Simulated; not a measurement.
# Charge state 0 of H_O in GaBO3 (R-3c), part 2 of 2

One charge state (0) of a hydrogen on a lattice site in GaBO3 (R-3c), run in a cell of 80 host atoms with 1 O taken out and 1 H put in.

Plane-wave PAW DFT, PBEsol; relaxation and single points of a defect supercell.

So far: Set-up; Geometry, PBEsol.

### Step 2. Geometry, PBEsol (continued)

Level of this step: plane-wave PAW DFT, PBEsol; relaxation of all atoms of a defect supercell.

Step by step:

| step | energy less that of the first step (eV) | largest force component (eV/Å) |
| --- | --- | --- |
| 1 | 0.0000 | 3.2349 |
| 2 | -1.9267 | 1.5312 |
| 3 | -2.7075 | 0.2504 |
| 4 | -2.7374 | 0.2121 |
| 5 | -2.7559 | 0.1246 |
| 6 | -2.7637 | 0.0302 |
| 7 | -2.7642 | 0.0167 |

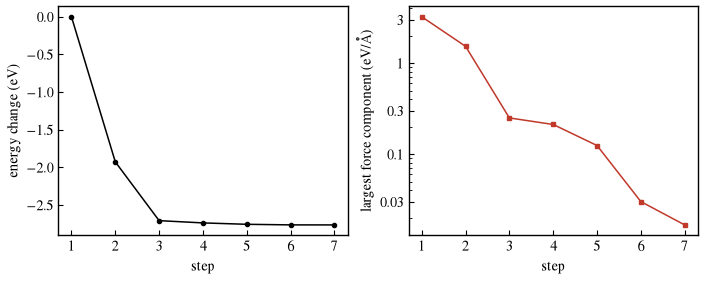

Energy and largest force along the relaxation.

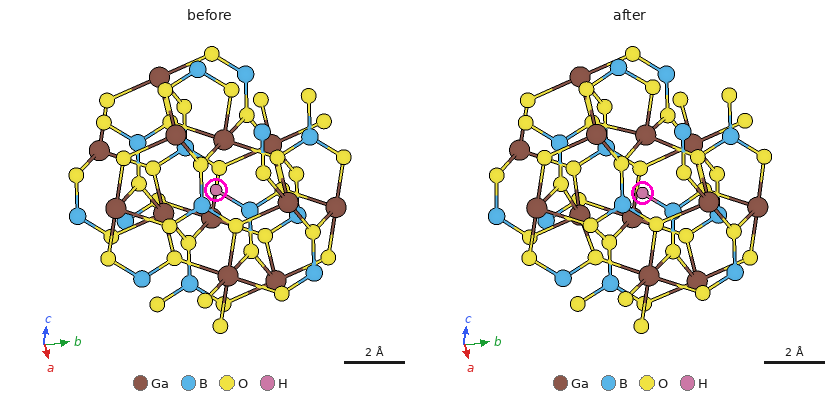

Before and after: the atoms that start within 5 Å of the centre. H46, which moves most, is ringed if it is among them.

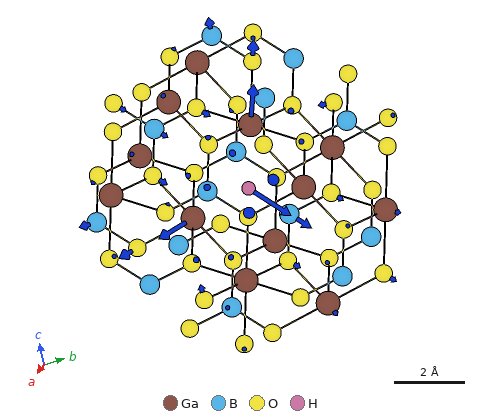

Displacements in the relaxation from the typed sites near the centre, exaggerated, the mean shift taken out; the longest in the cell stands for 0.23 Å.

The atoms that moved most (Å, from the sites as typed, ahead of the random displacement, the mean shift of all atoms taken out):

| atom | dx | dy | dz | length |
| --- | --- | --- | --- | --- |
| H46 | -0.115 | 0.199 | -0.009 | 0.230 |
| Ga72 | -0.064 | -0.123 | 0.128 | 0.189 |
| Ga41 | 0.139 | -0.005 | -0.128 | 0.189 |
| B63 | -0.048 | 0.082 | 0.000 | 0.095 |
| O68 | -0.035 | -0.030 | -0.081 | 0.093 |
| O38 | -0.029 | -0.061 | 0.064 | 0.093 |
| O48 | 0.067 | -0.005 | -0.063 | 0.092 |
| O28 | 0.042 | 0.015 | 0.078 | 0.090 |

The largest force component ends at 0.0167 eV/Å, within the tolerance of 0.02 eV/Å. The energy fell by 2.76 eV, counted from the randomly displaced start.

Neighbours of H46 at the end:

| atom | distance (Å) |
| --- | --- |
| B63 | 1.246 |
| O25 | 2.228 |
| O77 | 2.229 |
| Ga41 | 2.291 |
| Ga72 | 2.301 |
| O28 | 2.620 |
| O68 | 2.633 |
| O49 | 2.783 |
| O45 | 2.788 |
| O27 | 2.788 |
| O70 | 2.799 |

### Step 3. Single point

Defect states can disperse in a cell of this size, so the energy is taken again at a 2×2×2 shifted mesh, on the relaxed structure. This run also reports how far each state near the gap is spread, and the spin density at the nuclei.

The sampling is now a 2×2×2 shifted mesh.

File q0_M1.point/input.yaml:

```yaml
crystal:
  checkpoint: "../q0_M1.relax.run"
  host: checkpoint
basis:
  ecutwfc: 420
  xc_grid: 2
hamiltonian:
  xc: pbesol
kpoints:
  mp_grid: { grid: [2, 2, 2], shift: [0.5, 0.5, 0.5] }
magnetization:
  spin_polarized: true
  initial_magnetization: 1
  spin_locking: { lock_magnetization: hard }
scf:
  occupations: { method: fermi_dirac, width: 0.01 }
  max_iter: 80
output:
  forces: true
  eigenvalues: true
  charged_corrections:
    epsilon: [3.9, 3.9, 3.48]
    static_epsilon: [10.39, 10.39, 11.08]
    defect_position: [0.625, 0.474462, 0.275538]
  eigenstates: { localisation: true }
  populations: true
  efg: {}
  band_densities: [{ bands: [v1, v1] }, { bands: [c1, c1] }]
  write_density: true
  write_potential: true
  volumetric_format: npy
checkpoint:
  read: "../q0_M1.relax.run"
  write: "../q0_M1.point.run"
  compress: false
  write_wavefunctions: false
  write_every: 100000
```

Run with:

```bash
$ dft run input.yaml --threads 4 --pin off --max-ram 7536MiB --backend cpu --events-out ev --progress --plain --runs-dir out
```

Numbers of over 12 decimals in the logs are rounded to 6 here.

Output:

```text
[...]
crystal.checkpoint: the structure is that of <dir>, a `relax` run, at its step 7: its result, under pbesol at a charge of 0 e; 80 atoms read, 0 with a starting moment; crystal.structure_sha256 for this input is
[...]
Crystal: 80 atoms, lattice volume = 688.139 Å³
Basis set: ecut = 420 eV, 13447 PW (Γ), exchange–correlation on 150×150×150 points (8 copies of the dense FFT grid, shifted against one another)
Bands: 350, of which v1, the nominal top of the filled ones, is band 270 counted from 1 (269 counted from 0)
Symmetry: 1 space group operations
[...]
k-points: 4 of 8 (time reversal used)
[...]
Stability of the state it starts from, as read at its close in the collinear treatment: not read negative (Ritz values of 1 − χ₀K, real part plus size of imaginary part, from 1.1 to 1.4, by its mixing steps under no symmetry); [...]
Starting moments: Σ|m| = 1 μB on 80 of 80 sites; this step starts from the density that it was given
[...]
iter 1 solved again at ethr=2.75e-5 eV; its pass at ethr=3.10e-3 eV (dr2=1.48e-1 eV) is discarded
SCF iter   1: F=—  HF=-88758.373598 eV  |F-HF|=—  |Δ(HF+E_count)|=         —  Δρ=2.50e-3 (↑2.50e-3 ↓6.60e-4)  dr2=1.51e-1  dr2_m=9.61e-3  M=1.000 μB ∫|m|=1.103 μB  β_m=0.30  ethr=2.75e-5  ⟨swp⟩=4.8  Hψ=16447  notcnv=0
[...]
spin=Collinear: Kerker preconditioning applied to the charge; magnetization (m = ρ↑ − ρ↓) channel mixes plain (no charge-response kernel on spin).
SCF iter   2: F=—  HF=-88758.370034 eV  |F-HF|=—  |Δ(HF+E_count)|=   3.56e-3  Δρ=1.85e-3 (↑1.85e-3 ↓4.36e-4)  dr2=1.12e-1  dr2_m=4.99e-3  M=1.000 μB ∫|m|=1.102 μB  β_m=0.65  ethr=2.75e-5  ⟨swp⟩=2.0  Hψ=3157  notcnv=0
[...]
SCF iter  10: F=-88758.351516 eV  HF=-88758.351516 eV  |F-HF|=1.80e-8  |Δ(HF+E_count)|=   3.17e-8  Δρ=8.84e-7 (↑8.84e-7 ↓8.54e-7)  dr2=1.59e-8  dr2_m=2.86e-10  M=1.000 μB ∫|m|=1.103 μB  ethr=8.83e-12  ⟨swp⟩=7.5  Hψ=13742  notcnv=0
SCF 1 converged in 10 iterations: F = -88758.351516 eV  dr2 = 1.59e-8
[...]
SCF converged after 10 iterations
[...]
Magnetization: 1.0000 μB (270.0000 up, 269.0000 down)
Absolute magnetization: 1.0274 μB (∫|ρ↑−ρ↓|, with the PAW one-centre terms)
[...]
Per-site moments (μB) at R_I (Å): [(0.00508827, 0.815237), (0.00619018, 0.809000), (0.00271356, 0.569114), [... 77 left out ...]
Free energy (F): -88758.351516 eV
[...]
Internal energy: -88758.349340 eV  (E = F + TS)
E sigma→0 (E₀):  -88758.350428 eV
Entropy (-TS):   -0.002176 eV (-0.027 meV/atom)
Fermi energy:    11.971425 (↑ 12.183547, ↓ 9.612810) eV
[...]
--- Forces (eV/Å), atoms counted from 1 ---
  atom   1  Ga     0.02743211    -0.02712434    -0.05656323
  atom   2  Ga    -0.04279821    -0.00400502     0.06877500
  [... 12 atoms left out ...]
  atom  15  O      0.07351524    -0.20757609    -0.15783648
  [... 9 atoms left out ...]
  atom  25  O     -0.16742461     0.01257381    -0.03304309
  [... 2 atoms left out ...]
  atom  28  O     -0.04347397    -0.04464426    -0.08874795
  [... 12 atoms left out ...]
  atom  41  Ga    -0.30666503     0.02741783     0.20301397
  [... 4 atoms left out ...]
  atom  46  H      0.07212639    -0.11858995     0.01108564
  atom  47  O      0.14035297    -0.16575709     0.16116807
  [... 15 atoms left out ...]
  atom  63  B      0.15209168    -0.25373697    -0.01776584
  [... 4 atoms left out ...]
  atom  68  O      0.05863289     0.01393767     0.09729536
  [... 3 atoms left out ...]
  atom  72  Ga     0.12934022     0.29039194    -0.21243607
  [... 4 atoms left out ...]
  atom  77  O      0.07652593     0.15154001     0.02102833
  [... 3 atoms left out ...]
  max |Σ_I F_I| component: 1.33e-5 eV/Å
--- PAW observables at the nuclei: V_zz in 10²¹ V/m², potentials from the cell's mean, atoms counted from 1 ---
  [... 28 lines on atoms farther from the defect left out ...]
  atom  15  O  V_zz =    -8.812578   η = 0.1414   by run symmetry: allowed
            electrostatic potential = -623.756601 V   contact ρ = 2142.213829 e/Å³   contact ρ_s (e/Å³): all electrons +0.732115, valence +0.729380
  [... 18 lines on atoms farther from the defect left out ...]
  atom  25  O  V_zz =    -8.410774   η = 0.0551   by run symmetry: allowed
[...]
atom  28  O  V_zz =    -8.472143   η = 0.1319   by run symmetry: allowed
[...]
atom  41  Ga V_zz =    +3.813106   η = 0.4486   by run symmetry: allowed
[...]
atom  46  H  V_zz =    +1.604012   η = 0.1077   by run symmetry: allowed
[...]
atom  47  O  V_zz =    -8.814041   η = 0.1509   by run symmetry: allowed
[...]
atom  63  B  V_zz =    +3.073663   η = 0.0215   by run symmetry: allowed
[...]
atom  68  O  V_zz =    -8.444319   η = 0.1342   by run symmetry: allowed
[...]
atom  72  Ga V_zz =    +3.680714   η = 0.4732   by run symmetry: allowed
[...]
atom  77  O  V_zz =    -8.466864   η = 0.0547   by run symmetry: allowed
[...]
--- Band table (eV; the first three rows and the last of 8) ---
[...]
[... further k-points left out ...]
--- Löwdin populations: 80 sites ---
  site symbol       q [e]    m [muB]
     0     Ga     11.9791     0.0146
     1     Ga     11.9811     0.0183
  [... 12 atoms left out ...]
    14      O      6.4836     0.0145
  [... 9 atoms left out ...]
    24      O      6.4644     0.0051
  [... 2 atoms left out ...]
    27      O      6.4879     0.0038
  [... 12 atoms left out ...]
    40     Ga     12.0460     0.1256
  [... 4 atoms left out ...]
    45      H      1.0148    -0.0026
    46      O      6.4838     0.0135
  [... 15 atoms left out ...]
    62      B      2.6032     0.0484
  [... 4 atoms left out ...]
    67      O      6.4879     0.0037
  [... 3 atoms left out ...]
    71     Ga     12.0515     0.1350
  [... 4 atoms left out ...]
    76      O      6.4650     0.0053
  [... 3 atoms left out ...]
  spilling = 0.004471 (of n_electrons = 539.000000)
--- Band densities, each state counted as filled ---
  window                                       electrons  max residual (eV)  cut levels
  bands: [v1, v1]                    1.000000 + 1.000000             4.2e-4           0
  bands: [c1, c1]                    1.000000 + 1.000000             4.9e-4           0
```

It took 3 min on 4 threads of Arm Neoverse V2, shared host; peak memory 4.9 GiB; 12 min of CPU time.

Under PBEsol at a 2×2×2 shifted mesh the largest force component on this structure is 0.31 eV/Å, so it isn't at rest in these settings.

States next to the filling edge at the first k-point, on the run's own zero (eigenstates.tsv). The participation number counts the atoms that a state is spread over, of 80; bands count from 0.

| spin | band | energy (eV) | occupation | participation | largest share on | share |
| --- | --- | --- | --- | --- | --- | --- |
| down | 263 | 7.358 | 1.00 | 32.4 | O57 | 0.06 |
| down | 264 | 7.377 | 1.00 | 34.4 | O78 | 0.05 |
| down | 265 | 7.415 | 1.00 | 31.7 | O17 | 0.07 |
| down | 266 | 7.426 | 1.00 | 29.6 | O15 | 0.07 |
| down | 267 | 7.443 | 1.00 | 18.9 | O76 | 0.16 |
| down | 268 | 7.460 | 1.00 | 35.2 | O27 | 0.06 |
| down | 269 | 11.759 | 0.00 | 64.5 | Ga72 | 0.03 |
| down | 270 | 12.230 | 0.00 | 58.5 | Ga72 | 0.05 |
| down | 271 | 12.604 | 0.00 | 19.2 | Ga41 | 0.11 |
| down | 272 | 13.001 | 0.00 | 30.4 | H46 | 0.08 |
| down | 273 | 13.277 | 0.00 | 45.8 | Ga61 | 0.06 |
| up | 265 | 7.404 | 1.00 | 32.5 | O17 | 0.07 |
| up | 266 | 7.414 | 1.00 | 31.1 | O15 | 0.07 |
| up | 267 | 7.433 | 1.00 | 21.2 | O76 | 0.14 |
| up | 268 | 7.449 | 1.00 | 34.8 | O27 | 0.06 |
| up | 269 | 11.702 | 1.00 | 62.5 | Ga72 | 0.04 |
| up | 270 | 12.145 | 0.98 | 45.2 | Ga72 | 0.07 |
| up | 271 | 12.437 | 0.00 | 22.5 | Ga72 | 0.10 |
| up | 272 | 12.859 | 0.00 | 29.7 | H46 | 0.09 |
| up | 273 | 13.236 | 0.00 | 46.2 | Ga12 | 0.05 |
| up | 274 | 13.315 | 0.00 | 39.8 | Ga51 | 0.07 |
| up | 275 | 13.404 | 0.00 | 44.3 | B63 | 0.06 |

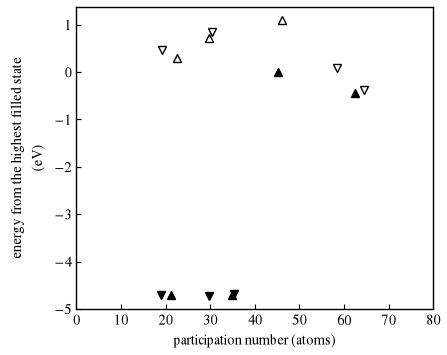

States next to the filling edge at the first k-point: energy against spread. Filled marks are occupied, open marks empty; triangles up and down are the spins.

Valence electrons by atom (Löwdin), nearest atoms first, with the excess over far atoms of the same element, which can also hold differences between inequivalent host sites (the log counts sites from 0):

| atom | distance from the centre (Å) | electrons | excess |
| --- | --- | --- | --- |
| H46 | 0.24 | 1.015 | - |
| B63 | 1.48 | 2.603 | 0.184 |
| Ga41 | 2.18 | 12.046 | 0.063 |
| Ga72 | 2.18 | 12.051 | 0.069 |
| O25 | 2.43 | 6.464 | -0.022 |
| O77 | 2.43 | 6.465 | -0.021 |
| O68 | 2.66 | 6.488 | 0.002 |
| O28 | 2.66 | 6.488 | 0.002 |

The atoms' spheres hold 0.42 of the 1 μB, none over 0.04 μB.

Isotropic hyperfine couplings from the contact spin densities (Fermi contact term with core polarisation, no dipolar part), the largest:

| atom | isotope | distance from the centre (Å) | contact spin density (e/Å³) | A (MHz) |
| --- | --- | --- | --- | --- |
| Ga72 | 69Ga | 2.18 | 11.1 | 1774.9 |
| Ga41 | 69Ga | 2.18 | 10.4 | 1654.7 |
| Ga51 | 69Ga | 4.79 | 3.13 | 498.2 |
| Ga52 | 69Ga | 4.79 | 3.06 | 488.2 |
| Ga12 | 69Ga | 4.32 | 2.75 | 438.9 |
| Ga11 | 69Ga | 4.32 | 2.75 | 438.5 |
| Ga21 | 69Ga | 3.22 | 2.24 | 356.6 |
| Ga22 | 69Ga | 3.22 | 2.14 | 341.7 |
| Ga62 | 69Ga | 3.80 | 1.89 | 301.0 |
| Ga61 | 69Ga | 3.80 | 1.88 | 299.4 |

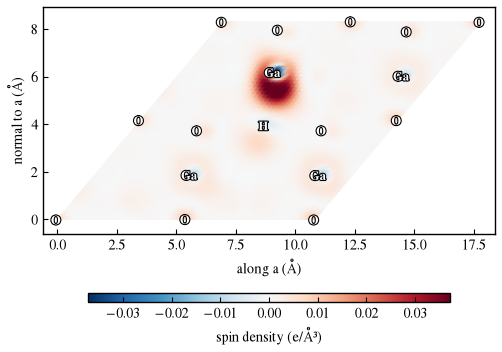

Spin density in the ac plane at fractional y = 0.474, through the centre, with atoms of O and Ga and H within 0.45 Å of it.

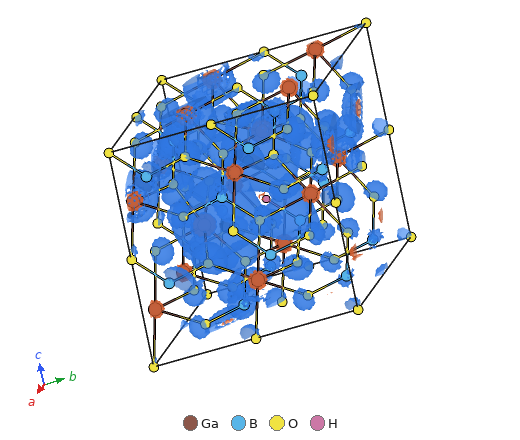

Surfaces of spin density = ±0.0043 e/Å³, which hold about 50 % of the integral of its size. The two colours are the two signs. Bonds to atoms that aren't drawn are left out.

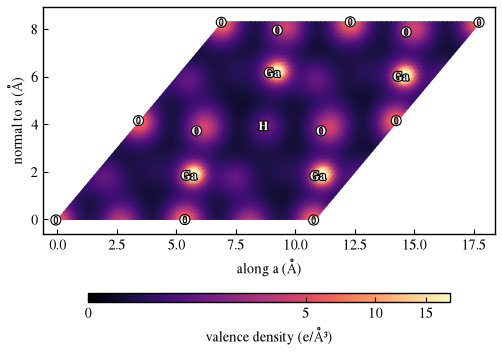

Valence density in the ac plane at fractional y = 0.474, through the centre, with atoms of O and Ga and H within 0.45 Å of it. It is the smooth field of the valence electrons, not physical close to the nuclei. The colour scale is stretched toward low values.

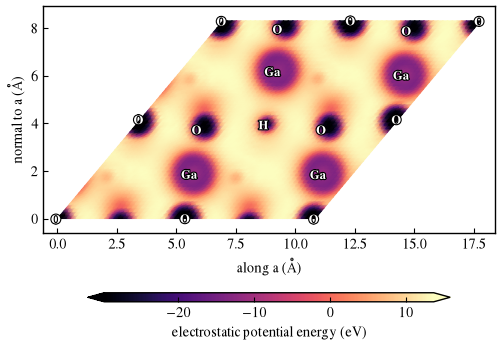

Electrostatic potential energy in the ac plane at fractional y = 0.474, through the centre, with atoms of O and Ga and H within 0.45 Å of it. With pseudopotentials it is smooth inside the atoms' cores, unlike the true potential.

From the caveats of place-levels on the PBEsol run of this state at a 2×2×2 shifted mesh, each cut to its opening words:

- charge 0 (1 μB): a band-filling correction moves a carrier to the host's band edge, which changes its energy by -0.180 eV
- charge 0 (1 μB): its displacements don't fall off away from the defect: farther atoms stand 0.029 Å off the host's places
- charge 0 (1 μB): its moments are held at its close (magnetization.spin_locking), by a field of 0.212 eV a Bohr magneton, and its energy and levels are of the state that this [...]

### Step 4. Summary of results

* charge: 0
* total moment: 1.00 μB, locked in the input
* energy gained in the first finished relaxation of this state as set up: 2.76 eV, from the randomly displaced start
* largest displacement from the ideal sites: 0.23 Å
* neighbours of H46: B 1.25, O 2.23, O 2.23, Ga 2.29, Ga 2.30, O 2.62, O 2.63 Å
* move of H46 off its site: 0.23 Å
* states at the filling edge: filled in part

**Reading.** At charge 0 the cell relaxes by 2.76 eV from its start (a figure that depends in part on that start) in its first finished relaxation; after the last one (PBEsol) atoms stand up to 0.23 Å from the ideal sites. place-levels (PBEsol) holds charge 0 at 1 μB, and puts (+1/0) at 4.17 eV (with band filling) (no change of the lowest state) and (0/−1) at 3.93 eV (with band filling) (no change of the lowest state) above the valence top, with a gap of 4.17 eV. The energy fell by 2.764 eV from the randomly displaced start; against the sites as typed, H46 ends farthest off, by 0.23 Å, once the mean shift is taken out. Under PBEsol at a 2×2×2 shifted mesh, some levels at the filling edge are filled in part, under a smearing of 0.01 eV. Under PBEsol at a 2×2×2 shifted mesh, the place-levels run that reads this state adds a band-filling term of -0.18 eV, which it does where it finds carriers beyond a band edge of the host. Under PBEsol the spin or a carrier reads as spread out; as far as it is, those hyperfine couplings shrink as the cell grows and aren't those of a centre alone. What this leaves open: PBEsol makes the gap too small and tends to spread out bound carriers; force components of up to 0.31 eV/Å remain in a run at the final settings.

[Logs are printed without paths, hosts, clocks, repeated set-up lines and the standing remarks that a program may print on its own settings, such as how far it seeks lower states.]

[Hosts, paths, dates, database ids (printed as entryN), source tags and the programs' standing remarks are cut or masked in the printed files.]

[A defect's name tells the site on which it was built; relaxed atoms can leave that site.]

[For some hosts the program warned that the k-mesh of the response run may be too coarse for force constants and the static dielectric constant; such warnings are not shown here.]
